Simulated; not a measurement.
# Resistivity of Au from phonon scattering

Gold (Au) in the cubic space group Fm3̄m; a = 4.159 Å. Computed with PBE: phonons by linear response on 4 × 4 × 4 wavevectors and couplings interpolated to a 24 × 24 × 24 mesh, at the computed lattice constants.

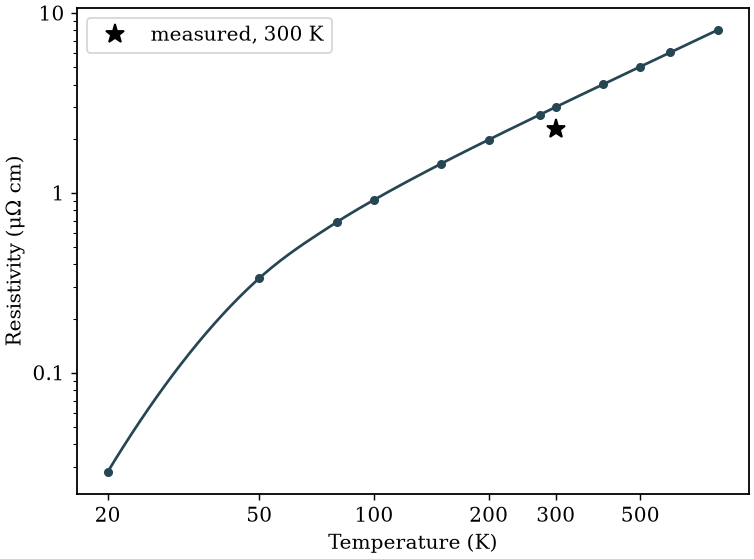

At 300 K scattering by phonons gives 3.00 μΩ cm. The measured resistivity of Au is 2.27 μΩ cm, so the calculation is 32 % too high. Above room temperature the resistivity rises as T to the power 1.01, in proportion to T, as the number of phonons does. Between 20 and 50 K the resistivity rises as T to the power 2.7: fewer phonons are excited, and those that are scatter electrons through small angles. Impurities, defects and surfaces, which add to the resistivity of a real sample, are left out.

Spin–orbit coupling is left out; with Au in the crystal it can change these values noticeably.

Run time: 3 min on 4 threads of Arm Neoverse V2, shared host (DFPT phonons and electron-phonon coupling, PBE, Au, 1 atom, k-mesh 16×16×16, cutoff 420 eV, q-mesh 4×4×4, dense mesh 24×24×24).
